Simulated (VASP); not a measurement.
Band-structure run, with input and output: MoS₂ (part 1 of 2)

System: MoS₂ (6 atoms in the cell).
Method: Kohn-Sham DFT of a periodic cell, PBEsol with D3(BJ), VASP PAW PBE potentials, recommended, no spin polarisation (VASP 6.6.1).

The structure derives from a Materials Project entry.

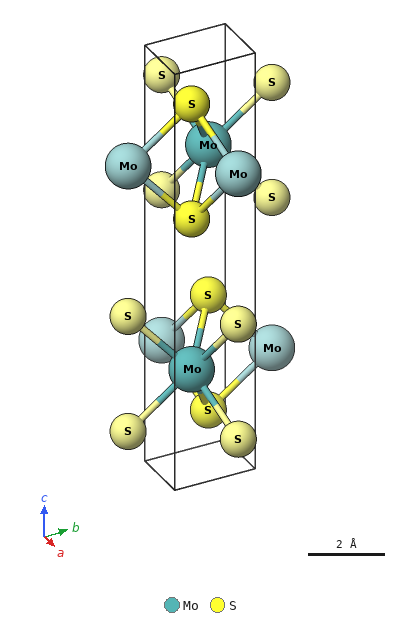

Fig. 1: The structure (ball-and-stick view of the cell of the calculation, seen slightly off an axis; neighbours outside the cell are drawn fainter).

**INCAR**
```
SYSTEM = MoS2
ALGO = Normal
EDIFF = 1E-6
ENCUT = 200
GGA = PS
ISIF = 2
ISMEAR = 0
IVDW = 12
LASPH = .TRUE.
LCHARG = .FALSE.
LMAXMIX = 4
LREAL = .FALSE.
LWAVE = .FALSE.
NELM = 80
PREC = Accurate
SIGMA = 0.02
```

**KPOINTS**
```
k-points
0
G
  9 9 2
  0 0 0
```

**KPOINTS_OPT**
```
path GMKGALHA,LM,KH
20
line-mode
reciprocal
 0.0000000000  0.0000000000  0.0000000000  G
 0.5000000000  0.0000000000  0.0000000000  M

 0.5000000000  0.0000000000  0.0000000000  M
 0.3333333333  0.3333333333  0.0000000000  K

 0.3333333333  0.3333333333  0.0000000000  K
 0.0000000000  0.0000000000  0.0000000000  G

 0.0000000000  0.0000000000  0.0000000000  G
 0.0000000000  0.0000000000  0.5000000000  A

 0.0000000000  0.0000000000  0.5000000000  A
 0.5000000000  0.0000000000  0.5000000000  L

 0.5000000000  0.0000000000  0.5000000000  L
 0.3333333333  0.3333333333  0.5000000000  H

 0.3333333333  0.3333333333  0.5000000000  H
 0.0000000000  0.0000000000  0.5000000000  A

 0.5000000000  0.0000000000  0.5000000000  L
 0.5000000000  0.0000000000  0.0000000000  M

 0.3333333333  0.3333333333  0.0000000000  K
 0.3333333333  0.3333333333  0.5000000000  H
```

**POSCAR**
```
MoS2                                    
1.0
    3.0288540059      0.0000000003     -0.0000000000
   -1.5144270074      2.6230645175      0.0000000000
    0.0000000000      0.0000000000     11.4588324532
  Mo              S             
     2     4
Direct
     0.6666666699999979    0.3333333300000021    0.2500000000000000
     0.3333333300000021    0.6666666699999979    0.7500000000000000
     0.6666666699999979    0.3333333300000021    0.6116967813802967
     0.3333333300000021    0.6666666699999979    0.3883032186197034
     0.6666666699999979    0.3333333300000021    0.8883032186197033
     0.3333333300000021    0.6666666699999979    0.1116967813802966
```

Command:
```bash
cat potpaw_PBE.64/Mo_sv/POTCAR potpaw_PBE.64/S/POTCAR > POTCAR
mpirun -np 1 vasp_std > vasp.out
```

**OSZICAR**
```
N       E                     dE             d eps       ncg     rms          rms(c)
DAV:   1     0.230208769950E+03    0.23021E+03   -0.18898E+04  1848   0.789E+02
DAV:   2    -0.372548075970E+02   -0.26746E+03   -0.26111E+03  1959   0.269E+02
DAV:   3    -0.483168294927E+02   -0.11062E+02   -0.11002E+02  1862   0.497E+01
DAV:   4    -0.484876150139E+02   -0.17079E+00   -0.17051E+00  1863   0.609E+00
DAV:   5    -0.484915608845E+02   -0.39459E-02   -0.39444E-02  1849   0.730E-01    0.490E+01
DAV:   6    -0.463333089203E+02    0.21583E+01   -0.15773E+01  1683   0.222E+01    0.188E+01
DAV:   7    -0.461816060372E+02    0.15170E+00   -0.88807E+00  1646   0.135E+01    0.107E+01
DAV:   8    -0.457331883719E+02    0.44842E+00   -0.22228E+00  1794   0.790E+00    0.409E+00
DAV:   9    -0.457541578342E+02   -0.20969E-01   -0.19937E-01  1960   0.201E+00    0.202E+00
DAV:  10    -0.457391715211E+02    0.14986E-01   -0.94292E-02  1773   0.166E+00    0.365E-01
[... 64 further cycles ...]
DAV:   7    -0.934793366516E+04   -0.29701E-04     1690
DAV:   8    -0.934793366594E+04   -0.77602E-06     1189
       N       E                     dE             ncg
DAV:   1     0.151581915166E+05   -0.18465E+05      936
DAV:   2     0.120952781426E+05   -0.30629E+04      972
DAV:   3     0.119761394324E+05   -0.11914E+03      913
DAV:   4     0.119744474163E+05   -0.16920E+01      912
DAV:   5     0.119744158948E+05   -0.31522E-01      945
DAV:   6     0.119744153754E+05   -0.51942E-03      871
DAV:   7     0.119744153650E+05   -0.10333E-04      810
DAV:   8     0.119744153647E+05   -0.32746E-06      570
```

**Parts of OUTCAR**
```
SYSTEM = MoS2
   EDIFF = 1E-6
   ENCUT = 200
   GGA = PS
   ISIF = 2
   ISMEAR = 0
   IVDW = 12
   LASPH = .TRUE.
   LREAL = .FALSE.
   NELM = 80
   PREC = Accurate
 IVDW          = 12
 VDW_S6        =  1.00000000  s6, scaling of the dipole-dipole dispersion
 VDW_S8        =  2.94910002  s8, scaling of the dipole-quadrupole dispersion
 VDW_A1        =  0.44659999  a1, scaling of the critical radii
 VDW_A2        =  6.17420006  a2, offset of the critical radii
 VDW_RADIUS    = 50.20216178  two-body interaction cutoff (in Angstroms)
 VDW_CNRADIUS  = 21.16708996  CN, coordination number cutoff (in Angstroms)

 ion  position               nearest neighbor table
   1  0.667  0.333  0.250-   4 2.36   6 2.36   4 2.36   6 2.36   4 2.36   6 2.36
   2  0.333  0.667  0.750-   3 2.36   5 2.36   3 2.36   5 2.36   3 2.36   5 2.36
   3  0.667  0.333  0.612-   2 2.36   2 2.36   2 2.36
   4  0.333  0.667  0.388-   1 2.36   1 2.36   1 2.36
   5  0.667  0.333  0.888-   2 2.36   2 2.36   2 2.36
   6  0.333  0.667  0.112-   1 2.36   1 2.36   1 2.36

  LATTYP: Found a hexagonal cell.
 ALAT       =     3.0288540059
 C/A-ratio  =     3.7832237641

  Lattice vectors:

 A1 = (   3.0288540059,   0.0000000003,   0.0000000000)
 A2 = (  -1.5144270074,   2.6230645175,   0.0000000000)
 A3 = (   0.0000000000,   0.0000000000,  11.4588324532)

Analysis of symmetry for initial positions (statically):
=====================================================================
 Subroutine PRICEL returns:
 Original cell was already a primitive cell.

 Routine SETGRP: Setting up the symmetry group for a
 hexagonal supercell.

 Subroutine GETGRP returns: Found 24 space group operations
 (whereof 12 operations were pure point group operations)
 out of a pool of 24 trial point group operations.

The static configuration has the point symmetry D_3d.
 The point group associated with its full space group is D_6h.

Analysis of symmetry for dynamics (positions and initial velocities):
=====================================================================
 Subroutine PRICEL returns:
 Original cell was already a primitive cell.

 Routine SETGRP: Setting up the symmetry group for a
 hexagonal supercell.

 Subroutine GETGRP returns: Found 24 space group operations
 (whereof 12 operations were pure point group operations)
 out of a pool of 24 trial point group operations.

The dynamic configuration has the point symmetry D_3d.
 The point group associated with its full space group is D_6h.

 Subroutine INISYM returns: Found 24 space group operations
 (whereof 12 operations are pure point group operations),
 and found     1 'primitive' translations

----------------------------------------------------------------------------------------

                                     Primitive cell

  volume of cell :      91.0390

  direct lattice vectors                    reciprocal lattice vectors
     3.028854006  0.000000000  0.000000000     0.330157874  0.190616738  0.000000000
    -1.514427007  2.623064518  0.000000000    -0.000000000  0.381233475  0.000000000
     0.000000000  0.000000000 11.458832453     0.000000000  0.000000000  0.087268926

  length of vectors
     3.028854006  3.028854012 11.458832453     0.381233475  0.381233475  0.087268926

  position of ions in fractional coordinates (direct lattice)
     0.666666670  0.333333330  0.250000000
     0.333333330  0.666666670  0.750000000
     0.666666670  0.333333330  0.611696781
     0.333333330  0.666666670  0.388303219
     0.666666670  0.333333330  0.888303219
     0.333333330  0.666666670  0.111696781

  ion indices of the primitive-cell ions
   primitive index   ion index
                 1           1
                 2           2
                 3           3
                 4           4
                 5           5
                 6           6

----------------------------------------------------------------------------------------

 KPOINTS: k-points

Automatic generation of k-mesh.
 Grid dimensions read from file:
 generate k-points for:    9    9    2

 Generating k-lattice:

  Cartesian coordinates                     Fractional coordinates (reciprocal lattice)
     0.036684208  0.021179638  0.000000000     0.111111111  0.000000000  0.000000000
    -0.000000000  0.042359275  0.000000000    -0.000000000  0.111111111  0.000000000
     0.000000000  0.000000000  0.043634463     0.000000000  0.000000000  0.500000000

  Length of vectors
     0.042359275  0.042359275  0.043634463

  Shift w.r.t. Gamma in fractional coordinates (k-lattice)
     0.000000000  0.000000000  0.000000000

 Subroutine IBZKPT returns following result:
 ===========================================

 Found     24 irreducible k-points:

 Following reciprocal coordinates:
            Coordinates               Weight
  0.000000  0.000000  0.000000      1.000000
  0.111111  0.000000  0.000000      6.000000
  0.222222 -0.000000  0.000000      6.000000
  0.333333  0.000000  0.000000      6.000000
  0.444444 -0.000000  0.000000      6.000000
  0.111111  0.111111  0.000000      6.000000
  0.222222  0.111111  0.000000     12.000000
  0.333333  0.111111  0.000000     12.000000
  0.444444  0.111111  0.000000      6.000000
  0.222222  0.222222  0.000000      6.000000
  0.333333  0.222222  0.000000     12.000000
  0.333333  0.333333  0.000000      2.000000
  0.000000  0.000000  0.500000      1.000000
  0.111111  0.000000  0.500000      6.000000
  0.222222 -0.000000  0.500000      6.000000
  0.333333  0.000000  0.500000      6.000000
  0.444444 -0.000000  0.500000      6.000000
  0.111111  0.111111  0.500000      6.000000
  0.222222  0.111111  0.500000     12.000000
  0.333333  0.111111  0.500000     12.000000
  0.444444  0.111111  0.500000      6.000000
  0.222222  0.222222  0.500000      6.000000
  0.333333  0.222222  0.500000     12.000000
  0.333333  0.333333  0.500000      2.000000
   k-points           NKPTS =     24   k-points in BZ     NKDIM =     24   number of bands    NBANDS=     31
   number of dos      NEDOS =    301   number of ions     NIONS =      6
   total plane-waves  NPLWV =  10584
   dimension x,y,z NGX =    14 NGY =   14 NGZ =   54
   dimension x,y,z NGXF=    28 NGYF=   28 NGZF=  108
   ions per type =               2   4
   NGX,Y,Z   is equivalent  to a cutoff of   7.68,  7.68,  7.83 a.u.
   NGXF,Y,Z  is equivalent  to a cutoff of  15.37, 15.37, 15.67 a.u.
 SYSTEM =  MoS2
   PREC   = accura    normal or accurate (medium, high low for compatibility)
   ISTART =      0    job   : 0-new  1-cont  2-samecut
   ICHARG =      2    charge: 1-file 2-atom 10-const
   ISPIN  =      1    spin polarized calculation?
   LNONCOLLINEAR =      F non collinear calculations
   LSORBIT =      F    spin-orbit coupling
   LASPH  =      T    aspherical Exc in radial PAW
   ENCUT  =  200.0 eV  14.70 Ry    3.83 a.u.   3.49  3.49 13.21*2*pi/ulx,y,z
   NELM   =     80;   NELMIN=  2; NELMDL= -5     # of ELM steps
   EDIFF  = 0.1E-05   stopping-criterion for ELM
   LREAL  =      F    real-space projection
   EDIFFG = 0.1E-04   stopping-criterion for IOM
   NSW    =      0    number of steps for IOM
   IBRION =     -1    ionic relax: 0-MD 1-quasi-New 2-CG
   NFREE  =      0    steps in history (QN), initial steepest desc. (CG)
   ISIF   =      2    stress and relaxation
   ISYM   =      2    0-nonsym 1-usesym 2-fastsym
   POTIM  = 0.5000    time-step for ionic-motion
   TEBEG  =    0.0;   TEEND  =   0.0 temperature during run
   PSTRESS=    0.0 pullay stress
   NELECT =      52.0000    total number of electrons
   NUPDOWN=      -1.0000    fix difference up-down
   EMIN   =  10.00;   EMAX   =-10.00  energy-range for DOS
   EFERMI =   0.00;   METHOD = LEGACY
   ISMEAR =     0;   SIGMA  =   0.02  broadening in eV -4-tet -1-fermi 0-gaus
   EFERMI_NEDOS =   21; number of points for ismear=-14 and -15
   IALGO  =     38    algorithm
   IMIX   =      4    mixing-type and parameters
     AMIX     =   0.40;   BMIX     =  1.00
     AMIX_MAG =   1.60;   BMIX_MAG =  1.00
  volume/ion in A,a.u.               =      15.17       102.39
  Fermi-wavevector in a.u.,A,eV,Ry     =   1.358314  2.566841 25.102965  1.845016
  Thomas-Fermi vector in A             =   2.485158
   LORBIT       =      0    0 simple, 1 ext, 2 COOP (PROOUT), +10 PAW based schemes
   GGA     = PS    functional components
   LHFCALC =     F    Hartree Fock is set to
   AEXX    =    0.0000 exact exchange contribution
   IVDW    =    12    specifies the selected vdW correction
   LEPSILON=     F    determine dielectric tensor
   LRPA    =     F    only Hartree local field effects (RPA)
 non-spin polarized calculation
 Gauss-broadening in eV      SIGMA  =   0.02
  energy-cutoff  :      200.00
  volume of cell :       91.04
 maximum number of plane-waves:       600
 NGX is ok and might be reduce to    14
   NGX =  7   NGY =  7   NGZ = 27

 number of electron      52.0000015 magnetization

 Free energy of the ion-electron system (eV)
  ---------------------------------------------------
  ext. energy  EPLUGINS =         0.00000000
  ---------------------------------------------------
  free energy    TOTEN  =       -45.73924857 eV

  energy without entropy =      -45.73924857  energy(sigma->0) =      -45.73924857

 E-fermi :  10.0358     XC(G=0): -11.9679     alpha+bet :-15.8565
```

Cost: the PBEsol+D3(BJ) band structure behind this (6 atoms in its input) took 47 s of wall time on one MPI rank of Intel Xeon Platinum 8488C (Sapphire Rapids). The host was shared with other jobs, which can slow a run.
